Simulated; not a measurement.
# CH9NSi2: geometry relaxation

CH9NSi2, computed with RKS PBE0-D4/def2-SVP.

The input holds or restrains some coordinates. Figures and captions count atoms from 1; the log counts them from 0 in places.

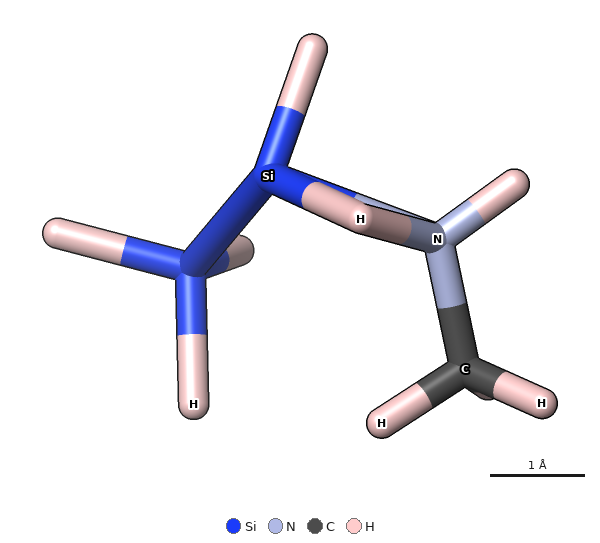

The input geometry (stick view, seen at a tilt).

## Input file
```yaml
crystal:
  periodic: [false, false, false]
  atoms:
    - {symbol: Si, position_ang: [0.010200, -0.259500, 1.427300]}
    - {symbol: N, position_ang: [-0.390300, 1.330600, 0.314600]}
    - {symbol: C, position_ang: [0.227800, 1.453400, -0.979600]}
    - {symbol: H, position_ang: [0.402300, 1.391100, 1.301600]}
    - {symbol: H, position_ang: [-1.330600, -0.274600, 2.063800]}
    - {symbol: Si, position_ang: [0.178400, -2.103500, 0.101200]}
    - {symbol: H, position_ang: [-1.286800, 1.798400, 0.365600]}
    - {symbol: H, position_ang: [1.227300, 1.023500, -0.920500]}
    - {symbol: H, position_ang: [-0.332900, 0.894600, -1.736000]}
    - {symbol: H, position_ang: [0.313200, 2.494900, -1.303500]}
    - {symbol: H, position_ang: [0.701000, -3.183500, 0.950300]}
    - {symbol: H, position_ang: [-0.925800, -2.714800, -0.660000]}
    - {symbol: H, position_ang: [1.206300, -1.850700, -0.924900]}
basis:
  gaussian: {orbitals: def2-SVP}
hamiltonian: {xc: pbe0, dispersion: d4}
relax: {f_tol: 0.04, max_steps: 150, escape_saddle: false, constraints: [{distance: [1, 3]}, {distance: [0, 1]}, {distance: [0, 3]}]}
```

Machine: 4 threads of Intel Xeon @ 2.50GHz, 180 GiB of memory available, shared host.

Launched with:
```bash
dft run in.yaml --threads 4 --pin off --events-out ev --progress --plain --max-ram 9574MiB
```

## Log
```
Functional definition: PBE0
  name "PBE0"
  cite "Adamo & Barone, J. Chem. Phys. 110, 6158 (1999) doi:10.1063/1.478522"
  cite "Perdew, Burke & Ernzerhof, Phys. Rev. Lett. 77, 3865 (1996) doi:10.1103/PhysRevLett.77.3865"
  parent pbe
  parameter a = 0.25
  parameter kappa = 0.804
  parameter beta = 0.06672455060314922
  exchange = (1 - a)*pbe_x(kappa = kappa, mu = beta*pi^2/3) + a*exact_x
  correlation = pbe_c(beta = beta)
1172 factors; integrals over basis functions are off by at most 2.9e-4 eV
mean field evaluation 1: about -18405.4248 eV, gradient 4.3e1 eV
mean field evaluation 2: about -18399.4748 eV, gradient 6.5e1 eV
mean field evaluation 4: about -18409.6230 eV, gradient 3.0e0 eV
mean field evaluation 8: about -18409.6578 eV, gradient 1.1e-1 eV
mean field evaluation 16: about -18409.6579 eV, gradient 2.0e-5 eV
mean field -18409.65787673 eV, -676.5424484556 hartree, gradient 2.0e-5 eV, S^2 0.000000; 0 other end points of the search recorded, 0 dependent functions left out
the calculation of the forces begins
reference -18409.65790721 eV, -676.5424495755 hartree; 25, 25 occupied and 84, 84 virtual orbitals, 1172 factors
relax step   1: F+E_penalty+E_count = -18409.89178081 eV  Δ(F+E_penalty+E_count) = +0.000e0 eV  max|allowed force component| = 6.068e-1 eV/Å  Δτ_max = 0.0000 Å  (26 SCF iters, accepted)
  distance N 1 - H 3 held at 1.267298 Å   reaction = +1.7967e0 eV/Å
  distance Si 0 - N 1 held at 1.981646 Å   reaction = +1.0325e-1 eV/Å
  distance Si 0 - H 3 held at 1.701183 Å   reaction = -4.7015e-1 eV/Å
these checks for a lower state are left out or cut short: starts, cluster_reference, orbital_swaps, neighbouring_geometries, increment
1172 factors; integrals over basis functions are off by at most 3.1e-4 eV
mean field -18409.77457629 eV, -676.5467370854 hartree, gradient 6.9e-5 eV, S^2 0.000000; 0 other end points of the search recorded, 0 dependent functions left out
[... from here on the field's lines of each further geometry are left out, up to the last ...]
relax step   2: F+E_penalty+E_count = -18410.00921529 eV  Δ(F+E_penalty+E_count) = -1.174e-1 eV  max|allowed force component| = 1.951e-1 eV/Å  Δτ_max = 0.1250 Å  (25 SCF iters, accepted)
relax step   3: F+E_penalty+E_count = -18410.03199311 eV  Δ(F+E_penalty+E_count) = -2.278e-2 eV  max|allowed force component| = 1.283e-1 eV/Å  Δτ_max = 0.0675 Å  (25 SCF iters, accepted)
relax step   4: F+E_penalty+E_count = -18410.04049056 eV  Δ(F+E_penalty+E_count) = -8.497e-3 eV  max|allowed force component| = 7.754e-2 eV/Å  Δτ_max = 0.0725 Å  (25 SCF iters, accepted)
relax step   5: F+E_penalty+E_count = -18410.04534166 eV  Δ(F+E_penalty+E_count) = -4.851e-3 eV  max|allowed force component| = 5.188e-2 eV/Å  Δτ_max = 0.0882 Å  (25 SCF iters, accepted)
relax step   6: F+E_penalty+E_count = -18410.04789208 eV  Δ(F+E_penalty+E_count) = -2.550e-3 eV  max|allowed force component| = 1.817e-1 eV/Å  Δτ_max = 0.1219 Å  (25 SCF iters, accepted)
relax step   7: F+E_penalty+E_count = -18410.04931517 eV  Δ(F+E_penalty+E_count) = -1.423e-3 eV  max|allowed force component| = 9.631e-2 eV/Å  Δτ_max = 0.0381 Å  (25 SCF iters, accepted)
relax step   8: F+E_penalty+E_count = -18410.05077416 eV  Δ(F+E_penalty+E_count) = -1.459e-3 eV  max|allowed force component| = 3.590e-2 eV/Å  Δτ_max = 0.0432 Å  (25 SCF iters, accepted)
relax step   9: F+E_penalty+E_count = -18410.05141084 eV  Δ(F+E_penalty+E_count) = -6.367e-4 eV  max|allowed force component| = 6.609e-2 eV/Å  Δτ_max = 0.0478 Å  (24 SCF iters, accepted)
relax step  10: F+E_penalty+E_count = -18410.05161059 eV  Δ(F+E_penalty+E_count) = -1.997e-4 eV  max|allowed force component| = 4.702e-2 eV/Å  Δτ_max = 0.0195 Å  (23 SCF iters, accepted)
the calculation of the forces begins
reference -18409.81510013 eV, -676.5482263091 hartree; 25, 25 occupied and 84, 84 virtual orbitals, 1172 factors
relax step  11: F+E_penalty+E_count = -18410.05170110 eV  Δ(F+E_penalty+E_count) = -9.051e-5 eV  max|allowed force component| = 7.651e-3 eV/Å  Δτ_max = 0.0164 Å  (22 SCF iters, accepted)
  distance N 1 - H 3 held at 1.267298 Å   reaction = +2.2314e0 eV/Å
  distance Si 0 - N 1 held at 1.981646 Å   reaction = -3.9482e-2 eV/Å
  distance Si 0 - H 3 held at 1.701183 Å   reaction = -1.0437e0 eV/Å
```

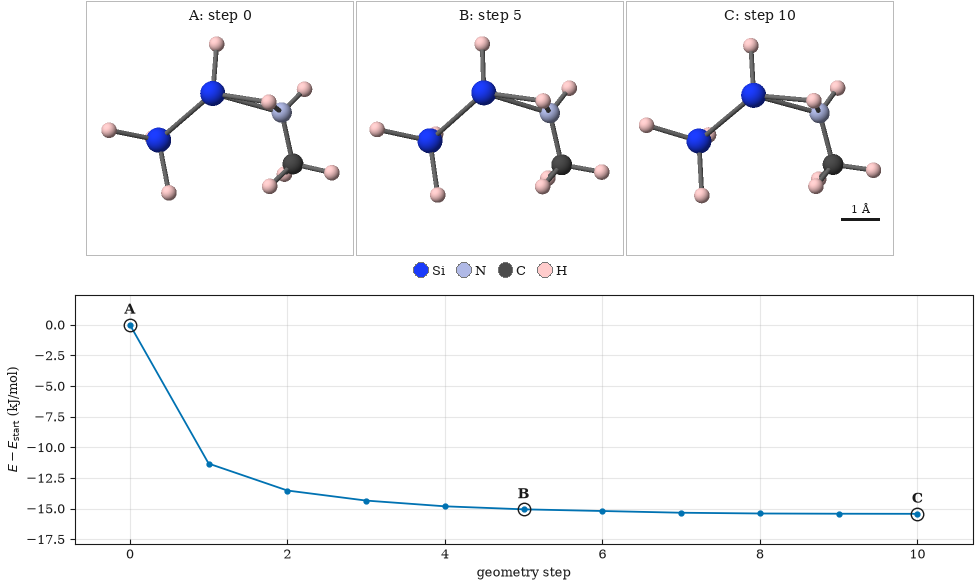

Frames of the restrained relaxation (ball-and-stick view, seen at a tilt) above the curves, on which the letters mark them (the first geometry is step 0 here and step 1 in the log).

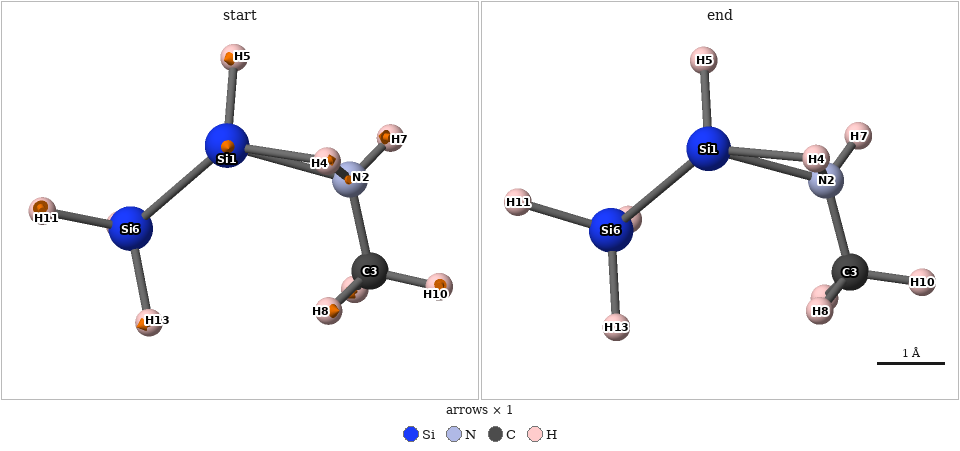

Before (left) and after (right) the restrained relaxation, at one scale (ball-and-stick view, seen at a tilt). The orange arrows give the displacements, at true length. The largest move after the best rigid fit is that of H12, 0.44 Å. By element the largest moves are H 0.44 Å, Si 0.21 Å, N 0.10 Å, C 0.02 Å. Distances before and after: Si1–Si6 2.278 → 2.371 Å, Si1–H5 1.484 → 1.518 Å, Si6–H11 1.470 → 1.499 Å, C3–H10 1.094 → 1.101 Å. Among the angles that change: Si1–Si6–H12 125.5° → 114.0°, H5–Si1–Si6 107.9° → 98.9°, N2–Si1–Si6 109.7° → 102.5°. The energy falls by 15.4 kJ/mol in 10 geometry steps. The largest force component left free by the constraints goes from 0.61 to 0.0077 eV/Å. (Atoms are counted from 1 in the order of the input.)

```
1172 factors; integrals over basis functions are off by at most 4.3e-4 eV
mean field -18409.81506982 eV, -676.5482251949 hartree, gradient 1.2e-5 eV, S^2 0.000000; 1 other end points of the search recorded, 0 dependent functions left out
the calculation of the forces begins
reference -18409.81510013 eV, -676.5482263091 hartree; 25, 25 occupied and 84, 84 virtual orbitals, 1172 factors
Total energy: -18410.05173142 eV, -676.5569223485 hartree
Atom 0 at     0.189978    -0.175347     1.502258 Å, force    -0.064997    -1.060032     0.172976 eV/Å
Atom 1 at    -0.431421     1.248057     0.271525 Å, force     1.289583     0.476092     1.726404 eV/Å
Atom 2 at     0.232318     1.454624    -0.994333 Å, force     0.005271     0.003853    -0.003867 eV/Å
Atom 3 at     0.305901     1.505845     1.269496 Å, force    -1.230456     0.575985    -1.902121 eV/Å
Atom 4 at    -1.166272    -0.385570     2.150243 Å, force     0.003817     0.002384     0.000012 eV/Å
Atom 5 at     0.224896    -2.087007     0.100541 Å, force     0.007651     0.002256    -0.005480 eV/Å
Atom 6 at    -1.393477     1.572806     0.342846 Å, force    -0.000883    -0.002079     0.003950 eV/Å
Atom 7 at     1.305285     1.232973    -0.869857 Å, force    -0.003369    -0.000971     0.000007 eV/Å
Atom 8 at    -0.156524     0.763210    -1.761207 Å, force     0.001151     0.003343     0.004215 eV/Å
Atom 9 at     0.131500     2.489329    -1.357996 Å, force    -0.000547    -0.004851     0.002395 eV/Å
Atom 10 at     0.450596    -3.316037     0.928749 Å, force    -0.000785     0.006762    -0.000760 eV/Å
Atom 11 at    -1.038769    -2.290211    -0.687724 Å, force    -0.001636    -0.000145     0.000294 eV/Å
Atom 12 at     1.346089    -2.012771    -0.894642 Å, force    -0.004801    -0.002596     0.001976 eV/Å
Dipole moment:    -0.266968     0.657566    -0.410888 e Å
```

## Trajectory as extended XYZ (Å, eV, eV/Å), 11 frames, from step=1 to step=11
```
13
Properties=species:S:1:pos:R:3:forces:R:3 step=1 energy=-18409.89178
Si    0.0102   -0.2595    1.4273    0.0205   0.1120   0.5835
N    -0.3903    1.3306    0.3146    1.2751  -0.1316   1.1851
C     0.2278    1.4534   -0.9796    0.0410   0.0984   0.1688
H     0.4023    1.3911    1.3016   -1.0333   0.8349  -1.6236
H    -1.3306   -0.2746    2.0638   -0.4106  -0.1824   0.2339
Si    0.1784   -2.1035    0.1012   -0.0507  -0.3779  -0.5002
H    -1.2868    1.7984    0.3656   -0.2804   0.0258   0.3968
H     1.2273    1.0235   -0.9205    0.4298  -0.1467  -0.0975
H    -0.3329    0.8946   -1.7360   -0.1154  -0.2005  -0.1948
H     0.3132    2.4949   -1.3035    0.0449   0.2523  -0.0707
H     0.7010   -3.1835    0.9503    0.2306  -0.3568   0.4114
H    -0.9258   -2.7148   -0.6600   -0.5909  -0.0837  -0.1896
H     1.2063   -1.8507   -0.9249    0.4394   0.1562  -0.3031
13
Properties=species:S:1:pos:R:3:forces:R:3 step=2 energy=-18410.00921
Si    0.0150   -0.2382    1.4703    0.0198  -0.6222   0.2101
N    -0.3940    1.3051    0.2964    1.1503   0.1523   1.3194
C     0.2494    1.4524   -0.9898   -0.0252  -0.0624   0.0422
H     0.3902    1.4108    1.2863   -1.0959   0.7643  -1.6156
H    -1.3363   -0.3451    2.1271   -0.1444  -0.0253  -0.0359
Si    0.1766   -2.1064    0.0705   -0.0305  -0.0422   0.0131
H    -1.3100    1.7448    0.3618    0.0077   0.0181   0.1903
H     1.2786    1.0692   -0.9245    0.0598  -0.0159   0.0159
H    -0.2734    0.8564   -1.7562    0.0138  -0.0280  -0.0368
H     0.2896    2.5017   -1.3195    0.0040   0.0262   0.0123
H     0.7084   -3.1741    0.9684    0.0128  -0.1656   0.0035
H    -1.0295   -2.6474   -0.6422    0.0013   0.0266  -0.0113
H     1.2356   -1.8293   -0.9488    0.0268  -0.0259  -0.1072
13
Properties=species:S:1:pos:R:3:forces:R:3 step=3 energy=-18410.03199
Si    0.0397   -0.2083    1.4887   -0.1870  -0.9580   0.1945
N    -0.4011    1.3118    0.2962    1.2597   0.1851   1.3871
C     0.2480    1.4529   -0.9892    0.0015  -0.0144  -0.0135
H     0.3785    1.4464    1.2862   -1.1523   0.7455  -1.6957
H    -1.3466   -0.3555    2.0901    0.0426   0.0027  -0.0320
Si    0.1932   -2.1143    0.0867    0.0092  -0.0238  -0.0021
H    -1.3191    1.7485    0.3775    0.0756  -0.0290   0.0855
H     1.2880    1.0908   -0.9117   -0.0656   0.0201   0.0270
H    -0.2551    0.8341   -1.7548    0.0362   0.0380   0.0469
H     0.2715    2.5012   -1.3302   -0.0011  -0.0483   0.0066
H     0.7083   -3.2374    0.9448   -0.0510   0.0488  -0.0595
H    -1.0436   -2.6102   -0.6199    0.0804   0.0657   0.0487
H     1.2384   -1.8601   -0.9644   -0.0483  -0.0324   0.0066
13
Properties=species:S:1:pos:R:3:forces:R:3 step=4 energy=-18410.04049
Si    0.0615   -0.1944    1.5132   -0.1765  -1.0543   0.1325
N    -0.4073    1.2920    0.2894    1.2483   0.3392   1.5446
C     0.2531    1.4397   -0.9889    0.0207  -0.0121   0.0072
H     0.3535    1.4663    1.2878   -1.1523   0.6902  -1.8074
H    -1.3330   -0.3647    2.0948    0.0654  -0.0012  -0.0325
Si    0.2031   -2.0922    0.0880    0.0075  -0.0526   0.0283
H    -1.3318    1.7141    0.3713    0.0675  -0.0322   0.0228
H     1.3012    1.1051   -0.8915   -0.0775   0.0243   0.0080
H    -0.2221    0.8008   -1.7560    0.0290   0.0415   0.0560
H     0.2549    2.4855   -1.3383   -0.0024  -0.0511   0.0038
H     0.6928   -3.2431    0.9243   -0.0425   0.0557  -0.0643
H    -1.0573   -2.5405   -0.6058    0.0551   0.0491   0.0421
H     1.2314   -1.8687   -0.9884   -0.0422   0.0034   0.0589
13
Properties=species:S:1:pos:R:3:forces:R:3 step=5 energy=-18410.04534
Si    0.0924   -0.1848    1.5236   -0.1429  -1.1050   0.1797
N    -0.4118    1.2725    0.2790    1.2229   0.4365   1.6885
C     0.2580    1.4322   -0.9914    0.0246  -0.0146   0.0095
H     0.3278    1.4832    1.2863   -1.1392   0.6317  -1.8958
H    -1.3021   -0.3879    2.0897    0.0295   0.0303   0.0141
Si    0.2079   -2.0812    0.1011    0.0068  -0.0069   0.0056
H    -1.3454    1.6725    0.3587    0.0292  -0.0300  -0.0224
H     1.3133    1.1298   -0.8754   -0.0519   0.0184  -0.0100
H    -0.1873    0.7726   -1.7578    0.0221   0.0349   0.0370
H     0.2326    2.4739   -1.3500   -0.0017  -0.0296   0.0021
H     0.6651   -3.2698    0.8973   -0.0238   0.0457  -0.0292
H    -1.0788   -2.4582   -0.5825    0.0438   0.0157   0.0062
H     1.2285   -1.8547   -0.9788   -0.0194  -0.0271   0.0147
13
Properties=species:S:1:pos:R:3:forces:R:3 step=6 energy=-18410.04789
Si    0.1213   -0.1778    1.5323   -0.1020  -1.0746   0.1688
N    -0.4172    1.2623    0.2821    1.4514   0.3788   1.7119
C     0.2435    1.4178   -0.9923    0.0114  -0.0211   0.0282
H     0.3295    1.4916    1.2801   -1.1893   0.6088  -1.8954
H    -1.2581   -0.3703    2.1337    0.0024   0.0082   0.0018
Si    0.2111   -2.0617    0.0973    0.0429  -0.0349  -0.0067
H    -1.3572    1.6323    0.3617   -0.1817   0.0876  -0.0051
H     1.3025    1.1358   -0.8763    0.0158   0.0174   0.0008
H    -0.1888    0.7374   -1.7448   -0.0188   0.0042  -0.0195
H     0.1972    2.4519   -1.3675   -0.0057   0.0030  -0.0017
H     0.5812   -3.2826    0.8864   -0.0222   0.0198  -0.0065
H    -1.0514   -2.3678   -0.6595   -0.0034   0.0124   0.0211
H     1.2865   -1.8690   -0.9332   -0.0008  -0.0096   0.0022
13
Properties=species:S:1:pos:R:3:forces:R:3 step=7 energy=-18410.04932
Si    0.1343   -0.1795    1.5250   -0.0424  -1.0091   0.1965
N    -0.4221    1.2567    0.2782    1.3360   0.4165   1.7350
C     0.2424    1.4239   -0.9924   -0.0004  -0.0093   0.0129
H     0.3179    1.4938    1.2793   -1.1635   0.5863  -1.8923
H    -1.2389   -0.3672    2.1408   -0.0034  -0.0232  -0.0130
Si    0.2225   -2.0666    0.0964   -0.0451  -0.0386  -0.0010
H    -1.3686    1.6162    0.3556   -0.0963   0.0416  -0.0229
H     1.3052    1.1587   -0.8718    0.0161   0.0114   0.0034
H    -0.1771    0.7390   -1.7481   -0.0101   0.0029  -0.0180
H     0.1816    2.4576   -1.3666   -0.0026   0.0042  -0.0014
H     0.5533   -3.2958    0.8898   -0.0093   0.0242  -0.0073
H    -1.0539   -2.3338   -0.6535    0.0272  -0.0064  -0.0014
H     1.3035   -1.9031   -0.9328   -0.0062  -0.0005   0.0096
13
Properties=species:S:1:pos:R:3:forces:R:3 step=8 energy=-18410.05077
Si    0.1577   -0.1770    1.5192   -0.0549  -1.0393   0.1779
N    -0.4246    1.2520    0.2759    1.2480   0.4782   1.7650
C     0.2401    1.4328   -0.9925   -0.0030   0.0083  -0.0104
H     0.3125    1.4997    1.2766   -1.1937   0.5820  -1.9087
H    -1.2115   -0.3801    2.1387   -0.0074  -0.0082   0.0071
Si    0.2238   -2.0701    0.0973   -0.0335  -0.0357  -0.0046
H    -1.3793    1.5978    0.3515    0.0179  -0.0028  -0.0253
H     1.3079    1.1879   -0.8701    0.0015   0.0031   0.0040
H    -0.1666    0.7431   -1.7513    0.0004   0.0010  -0.0073
H     0.1611    2.4660   -1.3653    0.0004   0.0000   0.0013
H     0.5131   -3.3005    0.9050    0.0013   0.0191  -0.0137
H    -1.0523   -2.3129   -0.6627    0.0335   0.0038   0.0044
H     1.3184   -1.9389   -0.9223   -0.0104  -0.0094   0.0104
13
Properties=species:S:1:pos:R:3:forces:R:3 step=9 energy=-18410.05141
Si    0.1760   -0.1748    1.5108   -0.0546  -1.0555   0.1754
N    -0.4279    1.2509    0.2741    1.2116   0.4883   1.7608
C     0.2359    1.4436   -0.9933   -0.0006   0.0153  -0.0227
H     0.3092    1.5044    1.2733   -1.2138   0.5802  -1.9053
H    -1.1850   -0.3872    2.1464   -0.0057   0.0051   0.0026
Si    0.2242   -2.0772    0.0994   -0.0002  -0.0326  -0.0240
H    -1.3884    1.5843    0.3471    0.0647  -0.0185  -0.0157
H     1.3074    1.2141   -0.8703   -0.0074  -0.0024   0.0052
H    -0.1608    0.7507   -1.7548    0.0051   0.0008   0.0003
H     0.1428    2.4765   -1.3641    0.0008  -0.0052   0.0058
H     0.4756   -3.3093    0.9176   -0.0044   0.0243  -0.0116
H    -1.0444   -2.2955   -0.6797    0.0221   0.0038   0.0121
H     1.3357   -1.9806   -0.9065   -0.0178  -0.0037   0.0170
13
Properties=species:S:1:pos:R:3:forces:R:3 step=10 energy=-18410.05161
Si    0.1835   -0.1752    1.5070   -0.0618  -1.0585   0.1661
N    -0.4295    1.2493    0.2733    1.2392   0.4904   1.7455
C     0.2339    1.4485   -0.9935    0.0030   0.0130  -0.0152
H     0.3080    1.5050    1.2717   -1.2250   0.5792  -1.9046
H    -1.1753   -0.3870    2.1483   -0.0003   0.0027   0.0015
Si    0.2245   -2.0809    0.0985    0.0084  -0.0185  -0.0084
H    -1.3912    1.5782    0.3455    0.0470  -0.0143  -0.0058
H     1.3064    1.2237   -0.8701   -0.0079  -0.0025   0.0028
H    -0.1588    0.7560   -1.7574    0.0040   0.0014   0.0034
H     0.1363    2.4822   -1.3613    0.0004  -0.0064   0.0048
H     0.4617   -3.3096    0.9253   -0.0037   0.0133  -0.0121
H    -1.0413   -2.2919   -0.6859    0.0118   0.0021   0.0083
H     1.3421   -1.9983   -0.9014   -0.0151  -0.0019   0.0136
13
Properties=species:S:1:pos:R:3:forces:R:3 step=11 energy=-18410.05170
Si    0.1900   -0.1753    1.5023   -0.0650  -1.0600   0.1730
N    -0.4314    1.2481    0.2715    1.2896   0.4761   1.7264
C     0.2323    1.4546   -0.9943    0.0053   0.0039  -0.0039
H     0.3059    1.5058    1.2695   -1.2305   0.5760  -1.9021
H    -1.1663   -0.3856    2.1502    0.0038   0.0024   0.0000
Si    0.2249   -2.0870    0.1005    0.0077   0.0023  -0.0055
H    -1.3935    1.5728    0.3428   -0.0009  -0.0021   0.0040
H     1.3053    1.2330   -0.8699   -0.0034  -0.0010   0.0000
H    -0.1565    0.7632   -1.7612    0.0012   0.0033   0.0042
H     0.1315    2.4893   -1.3580   -0.0005  -0.0049   0.0024
H     0.4506   -3.3160    0.9287   -0.0008   0.0068  -0.0008
H    -1.0388   -2.2902   -0.6877   -0.0016  -0.0001   0.0003
H     1.3461   -2.0128   -0.8946   -0.0048  -0.0026   0.0020
```

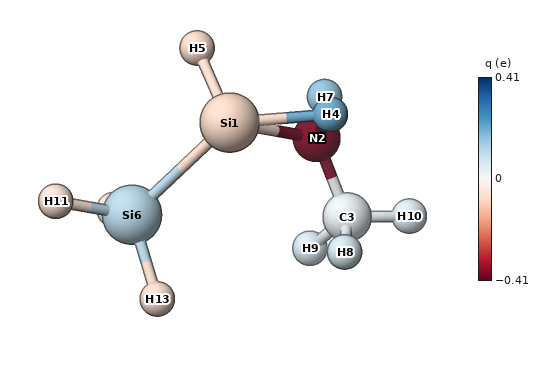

Mulliken charges, as the colour of each atom (ball-and-stick view, seen at a tilt; atoms are numbered from 1 in the order of the input). By element: Si −0.07 to +0.11, N −0.39, C +0.03 and H −0.08 to +0.20 e.

## Results in brief

- outcome: converged under the restraints of the input
- total energy: −18410.0517 eV
- mean-field energy: −18409.8151 eV
- dispersion energy: −0.2366 eV
- SCF solution under orbital rotations: stable
- largest force (length of the vector) at the end, held atoms and coordinates included: 2.337 eV/Å
- dipole moment: 3.94 D
- wall time: 41 s (CPU time 2.2 min)
- peak memory: 0.25 GiB
